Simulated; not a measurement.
# Relaxation around Zn on the K site in KI

Zn on the K site in KI, a crystal with space group Fm3̄m: neutral, in a supercell of 54 atoms whose total spin moment was set to 1 μB. The atoms were relaxed with PBEsol.

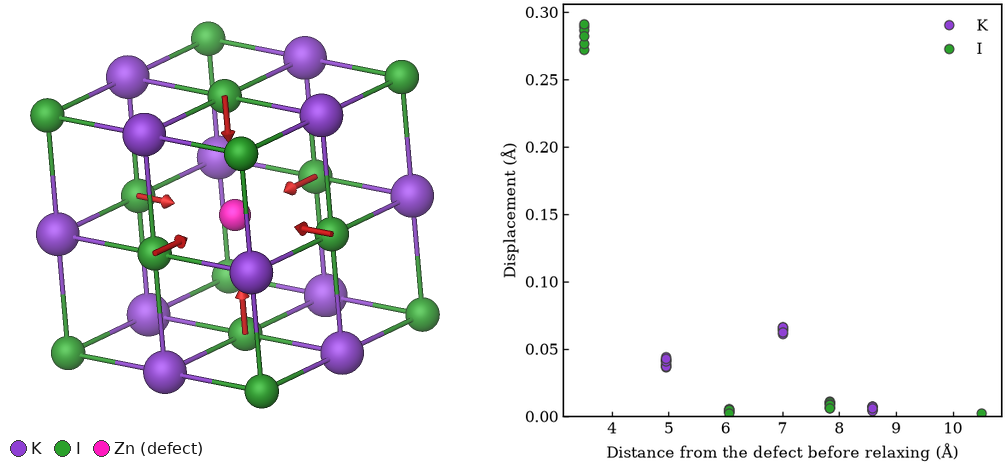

Left: the surroundings of the defect before relaxing, with arrows 5 times as long as the displacements. Right: how far each other atom moves.

The nearest neighbours of the Zn atom are six I. Their distance from it shrinks from 3.50 to 3.22 Å on average. The largest displacement of another atom is 0.29 Å; beyond 7.4 Å, half the shortest distance between a defect and its periodic image, no atom moves by more than 0.02 Å.

Measured cost: 6.9 min on 4 threads of Arm Neoverse V2, shared host (relaxation of atoms, PBEsol, spin-polarised, K26ZnI27, 54 atoms, k-mesh 1×1×1, cutoff 420 eV).
